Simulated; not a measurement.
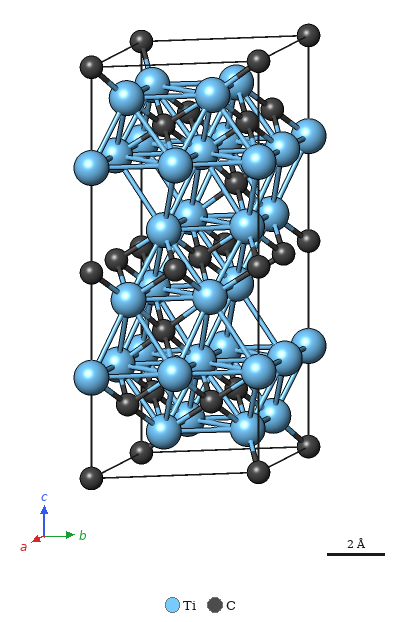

**Figure 1.** The input geometry (ball-and-stick view of the cell 3 times as large as that of the calculation, set on its symmetry axes, seen slightly off an axis). An atom can appear more than once, as a periodic image.

# Single-point calculation, with input and output: Ti$_{8}$C$_{5}$

System: Ti$_{8}$C$_{5}$ (13 atoms in the cell).
Method: DFT, PBEsol, plane waves, PAW, no spin polarisation.

The structure derives from a Materials Project entry.

What the program printed:
```
band count auto-derived: 73 (N_el = 116.0; filled up to band 58; 71 by the electrons, moments and atoms)
Engine: dft, aarch64-unknown-linux-gnu
Pseudopotentials: kind: paw
Pseudopotential: Ti, paw, valence charge 12, recommended cutoff 420 eV (normal), Ti.paw
Pseudopotential: C, paw, valence charge 4, recommended cutoff 420 eV (normal), C.paw
Functional definition: PBEsol
  exchange = pbesol_x
  correlation = pbesol_c
Crystal: 13 atoms, lattice volume = 157.094 Å³
Basis set: ecut = 420 eV, 3113 PW (Γ), exchange–correlation on 96×96×96 points (8 copies of the dense FFT grid, shifted against one another)
Bands: 73, of which v1, the nominal top of the filled ones, is band 58 counted from 1 (57 counted from 0)
Symmetry: 12 space group operations
Space group: R-3m (ITA 166), of the structure as read, at distance tolerance 5.4e-5 Å
k-points: 32 of 216
Non-local potential: Ti, projectors of the file, l = 0: 3, l = 1: 2, l = 2: 3, l = 3: 1
Non-local potential: C, projectors of the file, l = 0: 2, l = 1: 2, l = 2: 1
PAW form: soft (Blöchl's): semilocal exchange-correlation on the pseudo side does not see the compensation charge
PAW frozen core: Ti, regenerated for the run's functional, and the local potential with it (the file was generated under x = pbe(κ = 0.804, μ = 0.2195149727645171), c = pbe(β = 0.06672455060314922))
PAW frozen core: C, regenerated for the run's functional, and the local potential with it (the file was generated under x = pbe(κ = 0.804, μ = 0.2195149727645171), c = pbe(β = 0.06672455060314922))
PAW one-centre angular grid: Ti, 590 points (default); XC on 64 Gauss nodes
PAW one-centre angular grid: C, 110 points (default); XC on 64 Gauss nodes
Initial density: superposition of atomic densities (neutral atoms: chi_scale 0, normalization atom), corrected by the library's trained network
Initial wavefunctions: pseudopotential atomic-orbital guess
Functional: x = pbesol(κ = 0.804, μ = 0.12345679012345678), c = pbesol(β = 0.046)
SCF iter   1: F=—  HF=-21035.363769 eV  |F-HF|=—  |Δ(HF+E_count)|=         —  Δρ=8.21e-3  dr2=1.04e-1  ethr=1.77e-3  ⟨swp⟩=4.8  Hψ=8906  notcnv=0
preconditioner: auto → Kerker (q_TF=auto, 2.594 Å⁻¹)  [metal: Δε(μ)=0.056 eV  Ē_g=5.766 eV  σ=0.150 eV  W_gap=0.09  n_scr=58 (ndim 8)  ℏωp=21.4 eV  f_vac=0.000  D(μ)=6.13/eV (n_scr^D=58)]
SCF iter   2: F=—  HF=-21035.337788 eV  |F-HF|=—  |Δ(HF+E_count)|=   2.60e-2  Δρ=4.03e-3  dr2=2.53e-2  ethr=8.93e-5  ⟨swp⟩=2.1  Hψ=3171  notcnv=0
SCF iter   3: F=—  HF=-21035.331692 eV  |F-HF|=—  |Δ(HF+E_count)|=   6.10e-3  Δρ=5.89e-4  dr2=4.26e-4  ethr=2.18e-5  ⟨swp⟩=2.0  Hψ=3169  notcnv=0
SCF iter   4: F=—  HF=-21035.331701 eV  |F-HF|=—  |Δ(HF+E_count)|=   9.16e-6  Δρ=1.86e-4  dr2=6.91e-5  ethr=3.67e-7  ⟨swp⟩=2.5  Hψ=3911  notcnv=0
SCF iter   5: F=—  HF=-21035.331800 eV  |F-HF|=—  |Δ(HF+E_count)|=   9.89e-5  Δρ=6.32e-5  dr2=7.12e-6  ethr=5.96e-8  ⟨swp⟩=3.0  Hψ=5132  notcnv=0
SCF iter   6: F=—  HF=-21035.331799 eV  |F-HF|=—  |Δ(HF+E_count)|=   1.05e-6  Δρ=1.49e-5  dr2=4.84e-7  ethr=6.14e-9  ⟨swp⟩=2.0  Hψ=3177  notcnv=0
iter 7 met the thresholds in force, and the SCF goes on for the forces or the stress (scf.convergence.dr2_threshold)
SCF iter   7: F=-21035.331799 eV  HF=-21035.331799 eV  |F-HF|=3.66e-8  |Δ(HF+E_count)|=   9.92e-8  Δρ=3.88e-6  dr2=5.12e-8  ethr=8.62e-11  ⟨swp⟩=6.7  Hψ=8125  notcnv=0
SCF iter   8: F=—  HF=-21035.331799 eV  |F-HF|=—  |Δ(HF+E_count)|=   1.10e-8  Δρ=1.21e-6  dr2=3.70e-9  ethr=4.42e-11  ⟨swp⟩=2.0  Hψ=3166  notcnv=0
SCF iter   9: F=—  HF=-21035.331799 eV  |F-HF|=—  |Δ(HF+E_count)|=  8.88e-10  Δρ=3.15e-7  dr2=2.60e-10  ethr=3.19e-12  ⟨swp⟩=2.0  Hψ=3015  notcnv=0
SCF iter  10: F=-21035.331799 eV  HF=-21035.331799 eV  |F-HF|=3.64e-12  |Δ(HF+E_count)|=  7.28e-11  Δρ=6.85e-8  dr2=7.38e-12  ethr=1.00e-12  ⟨swp⟩=4.0  Hψ=6805  notcnv=0
SCF 1 converged in 10 iterations: F = -21035.331799 eV  dr2 = 7.38e-12
  greatest PAW one-centre occupation: 0.999 electrons in one spin orbital (limit 2), on the Ti atom at site 7 (counted from 0), in its partial waves of l = 0
```

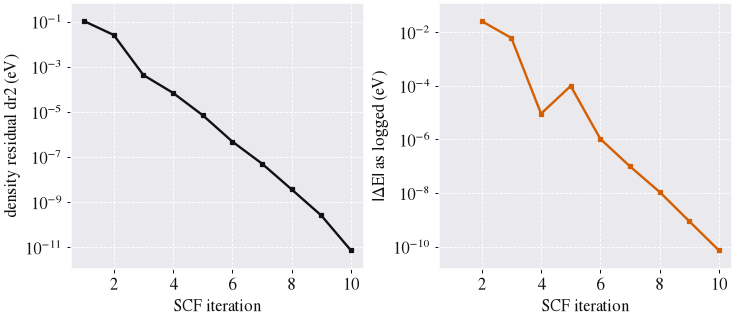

**Figure 2.** Convergence of the self-consistent field: density residual dr2 and size of the energy change against the SCF iteration. The residual falls at every step.

```
SCF converged after 10 iterations
Free energy (F): -21035.331799 eV
Harris-Foulkes:  -21035.331799 eV  (|F-HF|=3.64e-12)
Internal energy: -21034.854016 eV  (E = F + TS)
E sigma→0 (E₀):  -21035.092907 eV
Entropy (-TS):   -0.477783 eV (-36.753 meV/atom)
Fermi energy:    13.651816 eV
--- Per-component energies (eV) ---
  E_band       = -1086.557792
  E_kinetic    = 2634.729927
  E_local      = -6934.151119  (includes V_loc(G=0)·N_el)
  E_nonlocal   = 194.461274
  E_hartree    = 2844.870467
  E_xc         = -1023.739529
  E_vxc        = -1284.227500  (∫ρ·V_xc dr)
  E_paw        = -8649.532651  (= ΣΔE_a)
  E_vpaw       = -1387.112206  (= ΣTr[D̂ρ^β])
  E_aug_tail   = 0.000975  (compensation charges beyond the density's cutoff)
  E_ewald      = -10102.713936
  E_core_change = 1.220577  (= ΣΔE_core)
  E_smearing   = -0.477783  (= −TS)
  E_closure    = -0.000000  (closes the sum)
  Σ components = -21035.331799   (vs F -21035.331799, Δ=0.00e0)
--- Forces (eV/Å), atoms counted from 1 ---
  atom   1  Ti     0.00003451    -0.00001993    -0.00004217
  atom   2  Ti    -0.00000000     0.00003985    -0.00004217
  atom   3  Ti    -0.00003451    -0.00001993    -0.00004217
  atom   4  Ti     0.00003451     0.00001993     0.00004217
  atom   5  Ti    -0.00003451     0.00001993     0.00004217
  atom   6  Ti     0.00000000    -0.00003985     0.00004217
  atom   7  Ti     0.00000000    -0.00000000     0.00014951
  atom   8  Ti    -0.00000000     0.00000000    -0.00014951
  atom   9  C     -0.00000000    -0.00000000     0.00000000
  atom  10  C     -0.00000000     0.00000000     0.00000000
  atom  11  C     -0.00000000     0.00000000    -0.00000000
  atom  12  C     -0.00000000     0.00000000     0.00000000
  atom  13  C      0.00000000     0.00000000     0.00000000
  max |Σ_I F_I| component: 1.85e-17 eV/Å
--- Stress (GPa, compression-positive) ---
        0.001482       0.000000       0.000000
        0.000000       0.001482       0.000000
        0.000000       0.000000       0.000444
  P = ⅓ Tr σ = 0.0011 GPa (0.011 kbar)
--- Band table (eV; the first three rows and the last of 32) ---
  k-point 0: bands = ["-42.7059", "-42.6870", "-42.5428", "-42.5027", "-42.5027", "-42.5002", "-42.4723", "-42.4723", "-19.3592", "-19.3156", "-19.3156", "-19.2927", "-19.2565", "-19.2443", "-19.2443", "-18.9628", "-18.9628", "-18.9611", "-18.8956", "-18.8956", "-18.8954", "-18.8702", "-18.8517", "-18.8517", "-18.7703", "-18.7703", "-18.7532", "-18.7272", "-18.7258", "-18.7258", "-18.7137", "-18.7137", "1.9845", "3.6656", "3.8469", "3.8469", "4.8898", "8.2463", "8.3116", "8.3116", "8.6662", "10.4746", "10.4746", "10.7579", "10.9914", "10.9914", "11.1742", "11.1742", "11.2152", "11.9733", "12.0363", "12.0390", "12.0390", "12.3234", "12.7096", "12.7096", "12.9973", "12.9973", "14.3602", "14.3602", "14.5195", "15.6497", "15.6497", "15.8185", "16.1437", "16.1437", "16.6220", "16.6220", "16.6587", "16.7272", "16.7272", "16.7373", "16.7569"]
  k-point 1: bands = ["-42.7036", "-42.6872", "-42.5413", "-42.5064", "-42.5009", "-42.4991", "-42.4741", "-42.4734", "-19.3457", "-19.3025", "-19.2974", "-19.2745", "-19.2344", "-19.2311", "-19.2245", "-18.9835", "-18.9574", "-18.9537", "-18.9051", "-18.9022", "-18.8895", "-18.8742", "-18.8672", "-18.8551", "-18.7806", "-18.7785", "-18.7653", "-18.7549", "-18.7348", "-18.7317", "-18.7260", "-18.7143", "2.1141", "3.7033", "3.7830", "3.8479", "4.6879", "8.3931", "8.4753", "8.5519", "8.7960", "10.4496", "10.4544", "10.7788", "10.8490", "10.8995", "10.9730", "11.1036", "11.2190", "11.7290", "11.9703", "12.1406", "12.2271", "12.3398", "12.5590", "12.9440", "13.0501", "13.0608", "14.2361", "14.4306", "14.5622", "15.2912", "15.4352", "15.6385", "15.8154", "15.9249", "16.1336", "16.4207", "16.5165", "16.6026", "16.6151", "16.6622", "16.7467"]
  k-point 2: bands = ["-42.6981", "-42.6884", "-42.5365", "-42.5162", "-42.4962", "-42.4959", "-42.4788", "-42.4760", "-19.3134", "-19.2778", "-19.2716", "-19.2141", "-19.2054", "-19.1820", "-19.1627", "-19.0384", "-18.9469", "-18.9381", "-18.9317", "-18.9060", "-18.9015", "-18.8793", "-18.8753", "-18.8649", "-18.8462", "-18.8094", "-18.8073", "-18.7923", "-18.7457", "-18.7407", "-18.7322", "-18.7187", "2.4703", "3.5179", "3.8338", "3.8500", "4.3045", "8.7555", "8.9357", "8.9731", "9.2807", "10.2376", "10.2793", "10.3381", "10.6259", "10.6607", "10.8420", "11.2316", "11.2806", "11.3342", "11.7388", "11.9838", "12.3981", "12.6408", "12.6630", "13.0952", "13.1622", "13.3709", "13.9349", "14.5343", "14.5549", "14.7931", "15.0566", "15.3667", "15.5055", "15.5935", "15.6085", "16.0894", "16.2192", "16.2295", "16.3253", "16.4925", "16.7536"]
  k-point 31: bands = ["-42.6969", "-42.6873", "-42.5308", "-42.5212", "-42.4924", "-42.4924", "-42.4827", "-42.4827", "-19.2544", "-19.2544", "-19.2413", "-19.2032", "-19.1881", "-19.1881", "-19.1181", "-19.0610", "-18.9385", "-18.9276", "-18.9276", "-18.9228", "-18.9073", "-18.9073", "-18.8823", "-18.8823", "-18.8583", "-18.8573", "-18.8573", "-18.7910", "-18.7437", "-18.7437", "-18.7279", "-18.7279", "2.5894", "3.6286", "3.8523", "3.8523", "4.0541", "8.5621", "9.0100", "9.0100", "9.2484", "10.4862", "10.4862", "10.6105", "10.6105", "10.7408", "10.9015", "11.2897", "11.2897", "11.3912", "11.6157", "11.6157", "12.7594", "12.7944", "12.8590", "12.8590", "12.8611", "12.8611", "13.8617", "14.5038", "14.5038", "15.0924", "15.0924", "15.4600", "15.6501", "15.6501", "15.6874", "15.8441", "15.8441", "15.9079", "16.4282", "16.4282", "16.7453"]
```

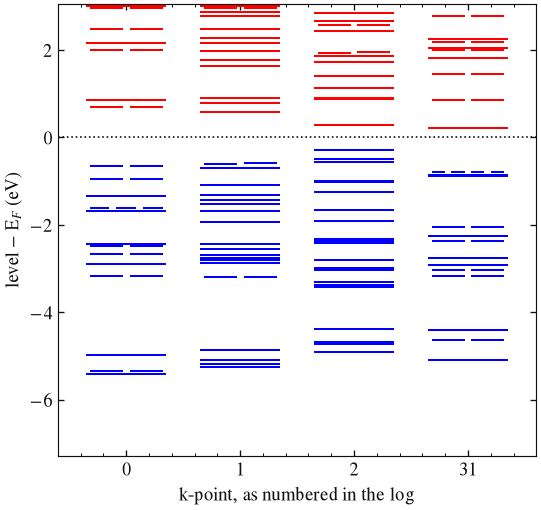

**Figure 3.** Kohn–Sham levels near the Fermi level (dotted) at the few k-points that the log prints; levels within 0.02 eV of each other stand side by side. The system is metallic on the full mesh.

The run was set up as follows.

The input:
```yaml
crystal:
  lattice:
    - [3.037294775, 1.7535829559, 4.9158225696]
    - [-3.037294775, 1.7535829559, 4.9158225696]
    - [0.0, -3.5071659119, 4.9158225696]
  atoms:
    - { symbol: Ti, position: [0.2498468921, 0.7630199273, 0.2498468921] }
    - { symbol: Ti, position: [0.2498468921, 0.2498468921, 0.7630199273] }
    - { symbol: Ti, position: [0.7630199273, 0.2498468921, 0.2498468921] }
    - { symbol: Ti, position: [0.2369800727, 0.7501531079, 0.7501531079] }
    - { symbol: Ti, position: [0.7501531079, 0.2369800727, 0.7501531079] }
    - { symbol: Ti, position: [0.7501531079, 0.7501531079, 0.2369800727] }
    - { symbol: Ti, position: [0.2448992226, 0.2448992226, 0.2448992226] }
    - { symbol: Ti, position: [0.7551007774, 0.7551007774, 0.7551007774] }
    - { symbol: C, position: [0.0, 0.0, 0.5] }
    - { symbol: C, position: [0.5, 0.0, 0.0] }
    - { symbol: C, position: [0.0, 0.5, 0.0] }
    - { symbol: C, position: [0.5, 0.5, 0.5] }
    - { symbol: C, position: [0.0, 0.0, 0.0] }
kpoints:
  mp_grid: { grid: [6, 6, 6] }
hamiltonian:
  xc: pbesol
scf:
  occupations: { method: fermi_dirac, width: 0.15 }
output:
  forces: true
  eigenvalues: true
  stress: true
accuracy: high
```

Run as:
```bash
dft run input.yaml --threads 4 --pin off --max-ram 12288MiB --backend cpu --events-out ev --progress --plain --runs-dir out
```

Summary:

- outcome: converged
- space group (tolerance 0.01 Å): R-3m (166)
- electrons treated: 116
- free energy: −21035.3318 eV
- Fermi energy: 13.652 eV
- gap on the k-point mesh: none (metallic)
- pressure: 0.00 GPa
- largest force (length of the vector): under 0.001 eV/Å
- hardware: 4 threads of Arm Neoverse V2, 24 GiB of memory available, shared host
- wall time: 6.6 s (CPU time 25 s)
- peak memory: 0.78 GiB

Notes:

Settings chosen away from the usual ones: accuracy set to high; basis.ecutwfc removed. Results for this metal are sensitive to the k-point mesh.
